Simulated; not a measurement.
**Run report: AlH$_{4}$SO (charge +1), single-point calculation**

- system: AlH$_{4}$SO, charge +1, SMILES [OH2+][S][AlH2]
- method: RKS B3LYP-D4/def2-TZVPP

The geometry is a minimum found at another level. The geometry comes from this level: PBE0-D4/def2-TZVP.

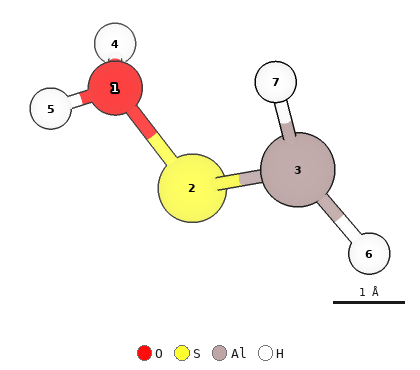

**Figure 1.** The structure as given in the input (ball-and-stick view, seen at a tilt; atoms are numbered from 1 in the order of the input). Sticks mark near contacts. Bond lengths as drawn: Al–H 1.56 to 1.57 Å, Al–S 2.27 Å, H–O 0.97 Å and O–S 1.81 Å.

**Input**
```yaml
crystal:
  periodic: [false, false, false]
  atoms:
    - {symbol: O, position_ang: [-1.240132, -0.032106, -0.836220]}
    - {symbol: S, position_ang: [-0.742337, 0.310950, 0.873743]}
    - {symbol: Al, position_ang: [1.495923, -0.035141, 0.699326]}
    - {symbol: H, position_ang: [-1.856077, -0.785857, -0.881805]}
    - {symbol: H, position_ang: [-1.649316, 0.749590, -1.249901]}
    - {symbol: H, position_ang: [2.049026, 0.235586, 2.138160]}
    - {symbol: H, position_ang: [1.942914, -0.443001, -0.743304]}
basis:
  gaussian: {orbitals: def2-TZVPP}
total_charge: 1
hamiltonian: {xc: {name: B3LYP}, dispersion: d4}
```

Run as:
```bash
dft run in.yaml --threads 2 --pin off --events-out ev --progress --plain --max-ram 4352MiB
```

**The program's output**
```
Functional definition: B3LYP
  name "B3LYP"
  cite "Stephens, Devlin, Chabalowski & Frisch, J. Phys. Chem. 98, 11623 (1994) doi:10.1021/j100096a001"
  cite "Becke, Phys. Rev. A 38, 3098 (1988) doi:10.1103/PhysRevA.38.3098"
  cite "Lee, Yang & Parr, Phys. Rev. B 37, 785 (1988) doi:10.1103/PhysRevB.37.785"
  cite "Vosko, Wilk & Nusair, Can. J. Phys. 58, 1200 (1980) doi:10.1139/p80-159"
  parameter a0 = 0.2
  parameter ax = 0.72
  parameter ac = 0.81
  exchange = (1 - a0 - ax)*slater_x + ax*b88_x + a0*exact_x
  correlation = (1 - ac)*vwn_rpa_c + ac*lyp_c
976 factors; their error is unknown
mean field evaluation 1: about -19529.3451 eV, gradient 7.7e1 eV
mean field evaluation 2: about -19509.0558 eV, gradient 1.3e2 eV
mean field evaluation 4: about -19538.6550 eV, gradient 6.8e0 eV
mean field evaluation 8: about -19538.7713 eV, gradient 2.3e-1 eV
mean field -19538.77133816 eV, -718.0366028227 hartree, gradient 8.2e-5 eV, S^2 0.000000; 0 other end points of the search recorded, 0 dependent functions left out
reference -19538.77158393 eV, -718.0366118543 hartree; 20, 20 occupied and 151, 151 virtual orbitals, 976 factors
Total energy: -19538.93243968 eV, -718.0425231940 hartree
```

**Key numbers**

| quantity | value |
| --- | --- |
| outcome | converged |
| total energy | −19538.9324 eV |
| mean-field energy | −19538.7716 eV |
| dispersion energy | −0.1609 eV |
| SCF solution under orbital rotations | stable |
| hardware | 2 threads of Arm Neoverse V1, 23 GiB of memory available, shared host |
| wall time | 4.4 s (CPU time 7.1 s) |
| peak memory | 0.33 GiB |
